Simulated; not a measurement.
**Magnetic state of ZnCu from several starts**

Wanted: the moments of ZnCu and the energy of each order that was tried.

Main program and level: unnamed code; PBE; plane-wave spin-polarised DFT, collinear, PAW, self-consistent single point; PAW set soft_1.

### Step 1. Set-up

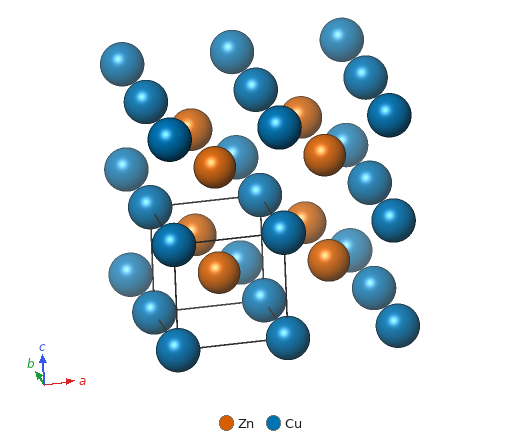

Start, viewed slightly off an axis; zinc orange, copper blue. 2×2×2 cells are drawn. Some periodic images of atoms are drawn too.

### Step 2. Run 1 (ferro +)

The density is converged from the given moments; the state reached depends on that start.

All moments start parallel, the simplest order.

Contents of input.yaml:

```yaml
crystal:
  lattice:
    - [2.945, 0.0, 0.0]
    - [0.0, 2.945, 0.0]
    - [0.0, 0.0, 2.945]
  atoms:
    - { symbol: Zn, position: [0.5, 0.5, 0.5] }
    - { symbol: Cu, position: [0.0, 0.0, 0.0], spin: 0.5 }
magnetization:
  spin_polarized: true
kpoints:
  mp_grid: { grid: [10, 10, 10] }
hamiltonian:
  xc: pbe
  pseudopotentials: { kind: paw, paw: { folder: soft_1 } }
scf:
  occupations: { method: fermi_dirac, width: 0.05 }
  lower_state_search: "off"
checkpoint:
  write: ground.run
  compress: false
  write_wavefunctions: false
  write_every: 100000
```

Started as:

```console
$ dft run input.yaml --threads 4 --pin off --max-ram 8192MiB --backend cpu --events-out ev --progress --plain --runs-dir out
```

Numbers of over 12 decimals in the logs are rounded to 6 here.

The program printed:

```text
Engine: dft, x86_64-unknown-linux-gnu
Pseudopotentials: kind: paw
Pseudopotential: Zn, paw, valence charge 12, recommended cutoff 420 eV (normal), soft_1/Zn.paw
Pseudopotential: Cu, paw, valence charge 19, recommended cutoff 420 eV (normal), soft_1/Cu.paw
Functional definition: PBE
  parameter kappa = 0.804
  parameter beta = 0.066725
  exchange = pbe_x(kappa = kappa, mu = beta*pi^2/3)
  correlation = pbe_c(beta = beta)
Crystal: 2 atoms, lattice volume = 25.542 Å³
Basis set: ecut = 420 eV, 485 PW (Γ)
Bands: 20, of which v1, the nominal top of the filled ones, is band 16 counted from 1 (15 counted from 0)
Symmetry: 48 space group operations
Space group: Pm-3m (ITA 221), of the structure as read, at distance tolerance 2.9e-5 Å
Magnetic group: BNS 221.92 (UNI 1594), of the structure as read, at distance tolerance 2.9e-5 Å
k-points: 56 of 1000
Non-local potential: Zn, projectors of the file, l = 0: 2, l = 1: 2, l = 2: 3, l = 3: 1
Non-local potential: Cu, projectors of the file, l = 0: 3, l = 1: 2, l = 2: 3, l = 3: 1
PAW form: soft (Blöchl's): semilocal exchange-correlation on the pseudo side does not see the compensation charge
PAW one-centre angular grid: Zn, 590 points (default); XC on 64 Gauss nodes
PAW one-centre angular grid: Cu, 590 points (default); XC on 64 Gauss nodes
Initial density: superposition of atomic densities (chi_scale 0.1, normalization cell)
Starting moments: Σ|m| = 0.5 μB on 1 of 2 sites
Initial wavefunctions: pseudopotential atomic-orbital guess
Functional: x = pbe(κ = 0.804, μ = 0.219515), c = pbe(β = 0.066725)
SCF iter   1: F=—  HF=-9945.442867 eV  |F-HF|=—  |Δ(HF+E_count)|=         —  Δρ=1.38e-1 (↑1.38e-1 ↓6.99e-2)  dr2=7.00e0  dr2_m=3.02e-1  M=0.127 μB ∫|m|=0.137 μB  β_m=0.30  ethr=3.10e-3  ⟨swp⟩=5.4  Hψ=10886  notcnv=0
preconditioner: auto → none  [metal: Δε(μ)=0.103 eV  Ē_g=11.917 eV  σ=0.050 eV  W_gap=0.46  n_scr=6 (ndim 8)  ℏωp=35.2 eV  f_vac=0.000  D(μ)=0.63/eV (n_scr^D=0)  sad-step TF]
SCF iter   2: F=—  HF=-9944.600341 eV  |F-HF|=—  |Δ(HF+E_count)|=   8.43e-1  Δρ=4.00e-2 (↑4.00e-2 ↓3.72e-2)  dr2=2.95e-1  dr2_m=2.70e-1  M=0.048 μB ∫|m|=0.062 μB  β_m=0.30  ethr=3.10e-3  ⟨swp⟩=2.0  Hψ=5339  notcnv=0  defer=33
SCF iter   3: F=—  HF=-9944.463812 eV  |F-HF|=—  |Δ(HF+E_count)|=   1.37e-1  Δρ=4.49e-2 (↑4.49e-2 ↓1.26e-2)  dr2=3.96e-1  dr2_m=1.43e-1  M=0.044 μB ∫|m|=0.053 μB  β_m=0.30  ethr=9.53e-4  ⟨swp⟩=2.8  Hψ=5166  notcnv=0  defer=36
SCF iter   4: F=—  HF=-9944.381361 eV  |F-HF|=—  |Δ(HF+E_count)|=   8.25e-2  Δρ=2.50e-2 (↑2.50e-2 ↓1.57e-2)  dr2=6.17e-2  dr2_m=8.64e-2  M=0.027 μB ∫|m|=0.039 μB  β_m=0.30  ethr=9.53e-4  ⟨swp⟩=2.0  Hψ=3268  notcnv=0  defer=35
SCF iter   5: F=—  HF=-9944.370679 eV  |F-HF|=—  |Δ(HF+E_count)|=   1.07e-2  Δρ=2.28e-2 (↑7.26e-3 ↓2.28e-2)  dr2=3.38e-2  dr2_m=5.13e-2  M=0.017 μB ∫|m|=0.028 μB  β_m=0.30  ethr=1.99e-4  ⟨swp⟩=2.6  Hψ=4442  notcnv=0  defer=35
SCF iter   6: F=—  HF=-9944.382879 eV  |F-HF|=—  |Δ(HF+E_count)|=   1.22e-2  Δρ=1.75e-2 (↑4.95e-3 ↓1.75e-2)  dr2=2.37e-2  dr2_m=2.87e-2  M=0.012 μB ∫|m|=0.022 μB  β_m=0.30  ethr=1.09e-4  ⟨swp⟩=1.2  Hψ=2859  notcnv=0  defer=35
Mixer restart at iter 6: flushing history
spin-set hold released at iteration 6 (site moments contracting): the magnetisation degrees of freedom join the quasi-Newton model from the next iteration; the mixer history was flushed
SCF iter   7: F=—  HF=-9944.385482 eV  |F-HF|=—  |Δ(HF+E_count)|=   2.60e-3  Δρ=8.45e-3 (↑8.45e-3 ↓8.19e-3)  dr2=9.45e-4  dr2_m=1.59e-2  M=0.009 μB ∫|m|=0.017 μB  β_m=0.48  ethr=7.64e-5  ⟨swp⟩=2.0  Hψ=3210  notcnv=0  defer=35
SCF iter   8: F=—  HF=-9944.394394 eV  |F-HF|=—  |Δ(HF+E_count)|=   8.91e-3  Δρ=1.30e-2 (↑4.14e-3 ↓1.30e-2)  dr2=4.35e-2  dr2_m=4.86e-3  M=0.004 μB ∫|m|=0.010 μB  β_m=0.48  ethr=3.05e-6  ⟨swp⟩=2.2  Hψ=4521  notcnv=0  defer=36
SCF iter   9: F=—  HF=-9944.388472 eV  |F-HF|=—  |Δ(HF+E_count)|=   5.92e-3  Δρ=5.51e-4 (↑5.51e-4 ↓4.04e-4)  dr2=1.55e-5  dr2_m=5.17e-5  M=-0.000 μB ∫|m|=0.002 μB  β_m=0.74  ethr=3.05e-6  ⟨swp⟩=2.0  Hψ=5271  notcnv=0  defer=37
SCF iter  10: F=—  HF=-9944.388485 eV  |F-HF|=—  |Δ(HF+E_count)|=   1.26e-5  Δρ=2.88e-4 (↑2.88e-4 ↓1.59e-4)  dr2=2.38e-5  dr2_m=2.24e-6  M=-0.000 μB ∫|m|=0.001 μB  β_m=0.82  ethr=5.02e-8  ⟨swp⟩=2.0  Hψ=3676  notcnv=0  defer=37
SCF iter  11: F=—  HF=-9944.388498 eV  |F-HF|=—  |Δ(HF+E_count)|=   1.26e-5  Δρ=2.81e-4 (↑2.74e-4 ↓2.81e-4)  dr2=4.07e-5  dr2_m=1.43e-7  M=-0.000 μB ∫|m|=0.000 μB  β_m=0.58  ethr=5.02e-8  ⟨swp⟩=2.1  Hψ=3554  notcnv=0  defer=37
iter 12 did not close the SCF: its close was put off for a magnetic moment that had not settled (scf_convergence_deferred on its scf_iter line)
SCF iter  12: F=-9944.388480 eV  HF=-9944.388480 eV  |F-HF|=7.73e-10  |Δ(HF+E_count)|=   1.73e-5  Δρ=1.18e-5 (↑1.18e-5 ↓7.08e-6)  dr2=2.94e-8  dr2_m=6.38e-9  M=-0.000 μB ∫|m|=0.000 μB  β_m=0.72  ethr=3.23e-10  ⟨swp⟩=2.0  Hψ=7670  notcnv=0
iter 13 did not close the SCF: its close was put off for a magnetic moment that had not settled (scf_convergence_deferred on its scf_iter line)
SCF iter  13: F=-9944.388480 eV  HF=-9944.388480 eV  |F-HF|=1.93e-10  |Δ(HF+E_count)|=   9.18e-9  Δρ=1.94e-6 (↑1.88e-6 ↓1.94e-6)  dr2=9.83e-10  dr2_m=4.18e-10  M=-0.000 μB ∫|m|=0.000 μB  β_m=0.82  ethr=9.48e-11  ⟨swp⟩=1.0  Hψ=5577  notcnv=0
SCF iter  14: F=-9944.388480 eV  HF=-9944.388480 eV  |F-HF|=3.27e-11  |Δ(HF+E_count)|=  8.88e-10  Δρ=3.25e-7 (↑2.20e-7 ↓3.25e-7)  dr2=6.35e-12  dr2_m=1.56e-11  M=-0.000 μB ∫|m|=0.000 μB  ethr=3.17e-12  ⟨swp⟩=1.0  Hψ=6167  notcnv=0
WARN: the starting moments were not kept: the SCF closed with an absolute magnetisation of 4.0e-6 μB, where they sum to 0.5 μB in size (1 site). That is at most 0.1 of that sum. Measured as dr2_m measures the in/out step, that magnetisation stands 4.9e-12 eV from none, at or under the dr2_threshold of 1.0e-7 eV: it is no larger than a step whose dr2_m would equal this threshold. The system may hold no moment; this SC [...]
SCF 1 converged in 14 iterations: F = -9944.388480 eV  dr2 = 6.35e-12
  greatest PAW one-centre occupation: 1.000 electrons in one spin orbital (limit 2), on the Cu atom at site 1 (counted from 0), in its partial waves of l = 0
SCF converged after 14 iterations
Magnetization: -0.0000 μB (15.5000 up, 15.5000 down)
Absolute magnetization: 0.0000 μB (∫|ρ↑−ρ↓|, with the PAW one-centre terms)
Spin contamination: 0.0000 ħ² per cell (⟨S²⟩ above its minimum at these occupations)
Per-site moments (μB) at R_I (Å): [(-7.868758527945556e-8, 1.052058), (-6.401121114039967e-8, 1.052058)]
Free energy (F): -9944.388480 eV
Harris-Foulkes:  -9944.388480 eV  (|F-HF|=3.27e-11)
Internal energy: -9944.383131 eV  (E = F + TS)
E sigma→0 (E₀):  -9944.385806 eV
Entropy (-TS):   -0.005349 eV (-2.675 meV/atom)
Fermi energy:    14.395167 eV
--- Per-component energies (eV) ---
  E_band       = -324.687662
  E_kinetic    = 409.730519
  E_local      = -6468.452232  (includes V_loc(G=0)·N_el)
  E_nonlocal   = 1707.054280
  E_hartree    = 2663.346854
  E_xc         = -148.119134
  E_vxc        = -141.085296  (∫ρ·V_xc dr)
  E_paw        = -3710.996624  (= ΣΔE_a)
  E_vpaw       = -1158.629326  (= ΣTr[D̂ρ^β])
  E_aug_tail   = 0.000916  (compensation charges beyond the density's cutoff)
  E_ewald      = -4396.947710
  E_smearing   = -0.005349  (= −TS)
  E_closure    = -0.000000  (closes the sum)
  Σ components = -9944.388480   (vs F -9944.388480, Δ=0.00e0)
```

Run time: 8.8 s. Hardware: 4 threads of Intel Xeon Platinum 8488C (Sapphire Rapids), shared host; peak memory 0.38 GiB; 7.7 s of CPU time.

The site moment vanishes on all atoms.

The run ends non-magnetic by the rule used here (no moment over 0.15 μB; the largest is 0.000).

### Step 3. Order 2, typed as antiferro q=(1/2,1/2,1/2) +−

Wavevectors q are in fractions of the reciprocal vectors of the first cell as typed.

Now an order with opposed moments, at the same cutoff and smearing.

This order needs a doubled cell of 4 atoms.

input.yaml, the sections that differ from step 2:

```yaml
crystal:
  lattice:
    - [5.89, 0.0, 0.0]
    - [2.945, 2.945, 0.0]
    - [2.945, 0.0, 2.945]
  atoms:
    - { symbol: Zn, position: [0.75, 0.5, 0.5] }
    - { symbol: Zn, position: [0.25, 0.5, 0.5] }
    - { symbol: Cu, position: [0.0, 0.0, 0.0], spin: 0.5 }
    - { symbol: Cu, position: [0.5, 0.0, 0.0], spin: -0.5 }
kpoints:
  mp_grid: { grid: [5, 10, 10] }
output:
  write_density: true
  write_potential: true
  elf: true
  volumetric_format: npy
# magnetization, hamiltonian, scf, checkpoint: as in step 2
```

The program printed:

```text
[...]
Crystal: 4 atoms, lattice volume = 51.084 Å³
Basis set: ecut = 420 eV, 965 PW (Γ)
Bands: 38, of which v1, the nominal top of the filled ones, is band 31 counted from 1 (30 counted from 0)
[... 1 set-up line as in the run before ...]
[...]
k-points: 28 of 500
[...]
Starting moments: Σ|m| = 1 μB on 2 of 4 sites
Starting magnetic order: antiferromagnet; a translation exchanges its spin sublattices: spin-degenerate at every k-point
[...]
SCF iter   1: F=—  HF=-19890.882210 eV  |F-HF|=—  |Δ(HF+E_count)|=         —  Δρ=1.10e-1 (↑1.10e-1 ↓1.10e-1)  dr2=1.41e1  dr2_m=6.48e-1  M=0.000 μB ∫|m|=0.255 μB  β_m=0.30  ethr=3.10e-3  ⟨swp⟩=5.9  Hψ=4590  notcnv=0  defer=7
[...]
spin=Collinear: Kerker preconditioning applied to the charge; magnetization (m = ρ↑ − ρ↓) channel mixes plain (no charge-response kernel on spin).
SCF iter   2: F=—  HF=-19889.207709 eV  |F-HF|=—  |Δ(HF+E_count)|=    1.67e0  Δρ=3.82e-2 (↑3.82e-2 ↓3.82e-2)  dr2=5.86e-1  dr2_m=5.26e-1  M=0.000 μB ∫|m|=0.130 μB  β_m=0.30  ethr=3.10e-3  ⟨swp⟩=2.0  Hψ=2303  notcnv=0  defer=50
[...]
SCF iter  16: F=-19888.776965 eV  HF=-19888.776965 eV  |F-HF|=7.28e-12  |Δ(HF+E_count)|=   1.62e-9  Δρ=2.09e-7 (↑2.09e-7 ↓2.09e-7)  dr2=5.45e-11  dr2_m=7.13e-12  M=0.000 μB ∫|m|=0.000 μB  ethr=1.78e-12  ⟨swp⟩=1.0  Hψ=2823  notcnv=0
[...]
SCF 1 converged in 16 iterations: F = -19888.776965 eV  dr2 = 5.45e-11
[...]
SCF converged after 16 iterations
Magnetization: 0.0000 μB (31.0000 up, 31.0000 down)
Absolute magnetization: 0.0000 μB (∫|ρ↑−ρ↓|, with the PAW one-centre terms)
[...]
Per-site moments (μB) at R_I (Å): [(3.0410833613320582e-18, 1.052058), (-3.041083361332075e-18, 1.052058), (3.526474374601897e-8, 1.052058), (-3.526474374601897e-8, 1.052058)]
Free energy (F): -19888.776965 eV
[...]
Internal energy: -19888.766266 eV  (E = F + TS)
E sigma→0 (E₀):  -19888.771615 eV
Entropy (-TS):   -0.010698 eV (-2.675 meV/atom)
Fermi energy:    14.395166 eV
[...]
--- Band table (eV; the first three rows and the last of 56) ---
  k-point 0 ↑: bands = [... 27 lower, 11.8480, 11.8480, 18.1248, 18.6061, 18.6061, 18.6061, 18.8093, 18.8093, ... 3 higher]
  k-point 1 ↑: bands = [... 27 lower, 11.7519, 11.8461, 16.9211, 16.9211, 17.3352, 17.9286, 18.9448, 20.0670, ... 3 higher]
  k-point 2 ↑: bands = [... 27 lower, 11.5642, 11.8411, 15.3607, 15.3607, 16.4341, 16.6767, 17.1620, 21.5402, ... 3 higher]
  k-point 27 ↓: bands = [... 27 lower, 11.3673, 11.3831, 11.5019, 15.5698, 15.9096, 17.1654, 18.8690, 19.2811, ... 3 higher]
```

The job ended after 1.8 s (4 threads; peak memory 0.5 GiB; 5.6 s of CPU time).

The site moment vanishes on all atoms.

The run ends non-magnetic by the rule used here (no moment over 0.15 μB; the largest is 0.000).

### Step 4. Order 3, typed as antiferro q=(0,0,1/2) +−

A self-consistent run from these starting moments shows which magnetic state they lead to.

The cell is doubled to 4 atoms to hold this order.

This run holds the same structure in another cell (a 5.890 → 2.945 Å, b 4.165 → 2.945 Å, c 4.165 → 5.890 Å, α 60.0 → 90.0°, β 45.0 → 90.0°, γ 45.0 → 90.0°).

input.yaml, the sections that differ from step 3:

```yaml
crystal:
  lattice:
    - [2.945, 0.0, 0.0]
    - [0.0, 2.945, 0.0]
    - [0.0, 0.0, 5.89]
  atoms:
    - { symbol: Zn, position: [0.5, 0.5, 0.25] }
    - { symbol: Zn, position: [0.5, 0.5, 0.75] }
    - { symbol: Cu, position: [0.0, 0.0, 0.0], spin: 0.5 }
    - { symbol: Cu, position: [0.0, 0.0, 0.5], spin: -0.5 }
kpoints:
  mp_grid: { grid: [10, 10, 5] }
# magnetization, hamiltonian, scf, checkpoint: as in step 3
# output: removed
```

The program printed:

```text
[...]
Crystal: 4 atoms, lattice volume = 51.084 Å³
Basis set: ecut = 420 eV, 967 PW (Γ)
Bands: 38, of which v1, the nominal top of the filled ones, is band 31 counted from 1 (30 counted from 0)
Symmetry: 16 space group operations
[...]
k-points: 63 of 500
[...]
Starting moments: Σ|m| = 1 μB on 2 of 4 sites
[...]
Per-site moments (μB) at R_I (Å): [(4.3097151453842215e-16, 1.052058), (-4.309714493687867e-16, 1.052058), (4.230677365643025e-7, 1.052058), (-4.230677365643025e-7, 1.052058)]
Free energy (F): -19888.776961 eV
[...]
Internal energy: -19888.766262 eV  (E = F + TS)
E sigma→0 (E₀):  -19888.771611 eV
Entropy (-TS):   -0.010698 eV (-2.675 meV/atom)
Fermi energy:    14.395173 eV
[...]
[key lines of the parts left out:]
SCF converged after 15 iterations
Magnetization: 0.0000 μB (31.0000 up, 31.0000 down)
```

Elapsed: 3.2 s, on 4 threads; peak memory 0.54 GiB.

The site moment vanishes on all atoms.

The run ends non-magnetic by the rule used here (no moment over 0.15 μB; the largest is 0.000).

### Step 5. Order 4, typed as antiferro q=(0,1/2,1/2) +−

This order needs a doubled cell of 4 atoms.

This run holds the same structure in another cell (b 2.945 → 5.890 Å, c 5.890 → 4.165 Å, α 90.0 → 45.0°).

input.yaml, the sections that differ from step 4:

```yaml
crystal:
  lattice:
    - [2.945, 0.0, 0.0]
    - [0.0, 5.89, 0.0]
    - [0.0, 2.945, 2.945]
  atoms:
    - { symbol: Zn, position: [0.5, 0.0, 0.5] }
    - { symbol: Zn, position: [0.5, 0.5, 0.5] }
    - { symbol: Cu, position: [0.0, 0.0, 0.0], spin: 0.5 }
    - { symbol: Cu, position: [0.0, 0.5, 0.0], spin: -0.5 }
kpoints:
  mp_grid: { grid: [10, 5, 10] }
# magnetization, hamiltonian, scf, checkpoint: as in step 4
```

The program printed:

```text
[...]
Crystal: 4 atoms, lattice volume = 51.084 Å³
Basis set: ecut = 420 eV, 985 PW (Γ)
Bands: 38, of which v1, the nominal top of the filled ones, is band 31 counted from 1 (30 counted from 0)
[... 1 set-up line as in the run before ...]
[...]
k-points: 72 of 500
[...]
Starting moments: Σ|m| = 1 μB on 2 of 4 sites
[...]
Per-site moments (μB) at R_I (Å): [(-8.906116054365266e-17, 1.052058), (8.906116054365266e-17, 1.052058), (1.0813038346766876e-7, 1.052058), (-1.0813038346766876e-7, 1.052058)]
Free energy (F): -19888.776962 eV
[...]
Internal energy: -19888.766264 eV  (E = F + TS)
E sigma→0 (E₀):  -19888.771613 eV
Entropy (-TS):   -0.010698 eV (-2.675 meV/atom)
Fermi energy:    14.395166 eV
[...]
[key lines of the parts left out:]
SCF converged after 16 iterations
Magnetization: 0.0000 μB (31.0000 up, 31.0000 down)
```

Wall time 4 s (4 threads); peak memory 0.56 GiB; 14 s of CPU time.

The run ends non-magnetic by the rule used here (no moment over 0.15 μB; the largest is 0.000).

### Step 6. What came out

```
lowest state found        : non-magnetic
starts that kept a moment : 0 of 4
```

What this shows: None of the 4 starts keeps a moment, so these runs find no magnetism at this level; orders in larger cells may still exist. The runs' energies spread over under 0.001 meV an atom.

What this leaves open: Only free energies at a smearing of 0.05 eV are compared; with states at the Fermi level the differences shift at zero width. Only 1 distinct end states were reached, which is no proof of the ground state: further patterns and wavevectors are not in the ranking. The cell is a database entry; whether it is the phase that this substance takes at low temperature was not checked, so the results belong to this structure alone. The program's own search for lower states was off in the run that this rests on.

[Logs and program files are shortened in this print: banners, set-up blocks, solver, clock and traceback lines can be left out without a mark of their own.]

[Logs are printed without paths, hosts, clocks, repeated set-up lines and the standing remarks that a program may print on its own settings, such as how far it seeks lower states.]

[Hosts, paths, dates, database ids (printed as entryN), source tags and the programs' standing remarks are cut or masked in the printed files.]

[Where a cell is said to come from a database of computed structures, the database is the Materials Project.]
